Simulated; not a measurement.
# Y_i (4-fold void) in YF3 (Pnma), charge +3, part 2 of 2

Wanted: the geometry of Y_i (4-fold void) at charge +3 in YF3 (Pnma), and the states that it brings. We take a cell of 64 host atoms with 1 Y put in.

Plane-wave PAW DFT, PBEsol; relaxation and single points of a defect supercell at fixed charge in a uniform background.

So far: The structure; Relaxation, PBEsol.

## Step 3: Single point on the relaxed structure

Level of this step: plane-wave PAW DFT, PBEsol; single point of a charged defect supercell on the structure relaxed with PBEsol.

The relaxed structure is kept and the sampling changed to a 2×2×2 shifted mesh. This run also reports how far each state near the gap is spread.

The sampling is now a 2×2×2 shifted mesh.

Contents of qp3.point/input.yaml:

```yaml
crystal:
  checkpoint: "../qp3.relax.run"
  host: checkpoint
total_charge: 3
basis:
  ecutwfc: 420
  xc_grid: 2
hamiltonian:
  xc: pbesol
kpoints:
  mp_grid: { grid: [2, 2, 2], shift: [0.5, 0.5, 0.5] }
scf:
  occupations: { method: fermi_dirac, width: 0.01 }
  max_iter: 60
output:
  forces: true
  eigenvalues: true
  charged_corrections:
    epsilon: [2.82, 2.74, 2.68]
    static_epsilon: [10.04, 9.91, 15.72]
    defect_position: [0.484622, 0.533681, 0.052539]
  eigenstates: { localisation: true }
  populations: true
checkpoint:
  read: "../qp3.relax.run"
  write: "../qp3.point.run"
  compress: false
  write_wavefunctions: false
  write_every: 100000
```

Started as:

```sh
$ dft run input.yaml --threads 4 --pin off --max-ram 7536MiB --backend cpu --events-out ev --progress --plain --runs-dir out
```

Numbers of over 12 decimals in the logs are rounded to 6 here.

The program printed:

```text
[...]
crystal.checkpoint: the structure is that of <dir>, a `relax` run, at its step 11: its result, under pbesol at a charge of 3 e; 65 atoms read, 0 with a starting moment; crystal.structure_sha256 for this input is
[...]
Crystal: 65 atoms, lattice volume = 756.720 Å³
Basis set: ecut = 420 eV, 14795 PW (Γ), exchange–correlation on 128×128×120 points (8 copies of the dense FFT grid, shifted against one another)
Bands: 325, of which v1, the nominal top of the filled ones, is band 260 counted from 1 (259 counted from 0)
Symmetry: 1 space group operations
[...]
k-points: 4 of 8 (time reversal used)
[...]
SCF iter   3: F=-103100.325937 eV  HF=-103100.325937 eV  |F-HF|=1.46e-11  |Δ(HF+E_count)|=   4.10e-7  Δρ=3.33e-6  dr2=4.51e-8  ethr=1.92e-11  ⟨swp⟩=5.0  Hψ=3833  notcnv=0
SCF 1 converged in 3 iterations: F = -103100.325937 eV  dr2 = 4.51e-8
[...]
SCF converged after 3 iterations
Free energy (F): -103100.325937 eV
[...]
Internal energy: -103100.325937 eV  (E = F + TS)
E sigma→0 (E₀):  -103100.325937 eV
Fermi energy:    9.487468 eV
[...]
--- Forces (eV/Å), atoms counted from 1 ---
  atom   1  Y     -0.01522222     0.00208313    -0.00483548
  atom   2  Y      0.00896900    -0.00406591    -0.00544360
  [... 7 atoms left out ...]
  atom  10  F      0.00715726    -0.01019492    -0.00638423
  [... 2 atoms left out ...]
  atom  13  F      0.00138557     0.01510189     0.00062430
  [... 1 atom left out ...]
  atom  15  F      0.00667806     0.00049682    -0.00767410
  [... 3 atoms left out ...]
  atom  19  F     -0.00323260    -0.00373895     0.00013866
  [... 6 atoms left out ...]
  atom  26  F      0.00896704    -0.00780369     0.00896313
  [... 6 atoms left out ...]
  atom  33  Y     -0.00515729     0.01231910    -0.00161942
  [... 13 atoms left out ...]
  atom  47  F     -0.00074690    -0.00083659     0.00396591
  [... 6 atoms left out ...]
  atom  54  F      0.00100076    -0.00429082    -0.00353830
  [... 5 atoms left out ...]
  atom  60  F      0.00442677    -0.00173079    -0.00118457
  [... 4 atoms left out ...]
  atom  65  Y     -0.01726654    -0.01330086    -0.01560594
  max |Σ_I F_I| component: 3.27e-5 eV/Å
[...]
F Makov-Payne    = n/a  (the rows are of the electrons' constant alone; dft place-levels tells what screens the charge)
[...]
--- Band table (eV) ---
[...]
[... further k-points left out ...]
--- Löwdin populations: 65 sites ---
  site symbol       q [e]
     0      Y      9.5620
     1      Y      9.6134
  [... 7 atoms left out ...]
     9      F      7.4037
  [... 2 atoms left out ...]
    12      F      7.3848
  [... 1 atom left out ...]
    14      F      7.4064
  [... 3 atoms left out ...]
    18      F      7.3830
  [... 6 atoms left out ...]
    25      F      7.3700
  [... 6 atoms left out ...]
    32      Y      9.6095
  [... 13 atoms left out ...]
    46      F      7.3961
  [... 6 atoms left out ...]
    53      F      7.3503
  [... 5 atoms left out ...]
    59      F      7.4080
  [... 4 atoms left out ...]
    64      Y      9.8153
  spilling = 0.002619 (of n_electrons = 520.000000)
```

Run time: 1.7 min. Hardware: 4 threads of Arm Neoverse N1, shared host; peak memory 4.4 GiB; 6.8 min of CPU time.

Under PBEsol at a 2×2×2 shifted mesh the largest force component on this structure is 0.02 eV/Å.

States next to the filling edge at the first k-point, on the run's own zero (eigenstates.tsv). The participation number counts the atoms that a state is spread over, of 65; bands count from 0.

| spin | band | energy (eV) | occupation | participation | largest share on | share |
| --- | --- | --- | --- | --- | --- | --- |
| both | 254 | 5.984 | 2.00 | 24.1 | F21 | 0.10 |
| both | 255 | 6.050 | 2.00 | 14.5 | F24 | 0.16 |
| both | 256 | 6.074 | 2.00 | 16.4 | F12 | 0.09 |
| both | 257 | 6.131 | 2.00 | 14.4 | F48 | 0.15 |
| both | 258 | 6.188 | 2.00 | 11.1 | F52 | 0.18 |
| both | 259 | 6.215 | 2.00 | 10.3 | F58 | 0.19 |
| both | 260 | 12.747 | 0.00 | 6.8 | Y65 | 0.34 |
| both | 261 | 13.446 | 0.00 | 11.9 | Y65 | 0.24 |
| both | 262 | 13.783 | 0.00 | 10.8 | Y37 | 0.27 |
| both | 263 | 13.861 | 0.00 | 13.8 | Y37 | 0.19 |
| both | 264 | 13.954 | 0.00 | 15.3 | Y4 | 0.19 |

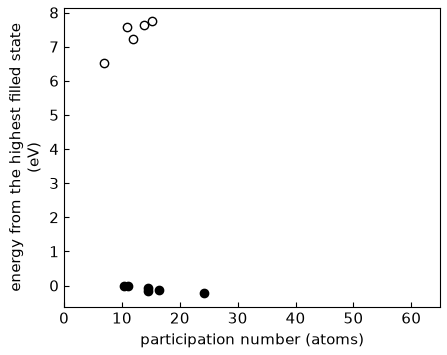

States next to the filling edge at the first k-point: energy against spread. Filled marks are occupied, open marks empty.

Under PBEsol at the first k-point of a 2×2×2 shifted mesh, the highest filled state is spread over 10 of 65 atoms, and the lowest empty one, 6.53 eV above it, is spread over 7 of 65 atoms.

Löwdin populations of the atoms near the centre, and their excess over far atoms of the same element, which can also hold differences between inequivalent host sites (the log counts sites from 0):

| atom | distance from the centre (Å) | electrons | excess |
| --- | --- | --- | --- |
| Y65 | 0.26 | 9.815 | 0.228 |
| F13 | 1.95 | 7.385 | -0.018 |
| F19 | 1.96 | 7.383 | -0.020 |
| F15 | 2.13 | 7.406 | 0.004 |
| F47 | 2.17 | 7.396 | -0.006 |
| F26 | 2.25 | 7.370 | -0.033 |
| F54 | 2.31 | 7.350 | -0.052 |
| F10 | 2.43 | 7.404 | 0.001 |

## Step 4: Results

```
charge                                                                 : +3
total moment                                                           : none, the run has no spin polarisation
energy gained in the first finished relaxation of this state as set up : 12.34 eV, from the start as set up
largest displacement from the places given at the start                : 1.00 Å
neighbours of Y65                                                      : F 2.10, F 2.10, F 2.13, F 2.15, F 2.22, F 2.27, F 2.28, F 2.33 Å
highest filled state at the first k-point                              : spread over 10 of 65 atoms
lowest empty state at the first k-point                                : 6.53 eV above it, spread over 7 of 65 atoms
```

What this shows: At charge +3 the cell relaxes by 12.34 eV from its start (a figure that depends in part on that start) in its first finished relaxation; after the last one (PBEsol) atoms stand up to 1.00 Å from the places given at the start; at the first k-point the highest filled state is spread over 10 of 65 atoms and the lowest empty one lies 6.53 eV above it. The energy fell by 12.337 eV from the randomly displaced start; against the sites as typed, F10 ends farthest off, by 1.00 Å, once the mean shift is taken out. Limits: the images are only 8.7 Å apart; PBEsol makes the gap too small and tends to spread out bound carriers.

[Logs are printed without paths, hosts, clocks, repeated set-up lines and the standing remarks that a program may print on its own settings, such as how far it seeks lower states.]

[Hosts, paths, dates, database ids (printed as entryN), source tags and the programs' standing remarks are cut or masked in the printed files.]

[A defect's name tells the site on which it was built; relaxed atoms can leave that site.]

[For some hosts the program warned that the k-mesh of the response run may be too coarse for force constants and the static dielectric constant; such warnings are not shown here.]
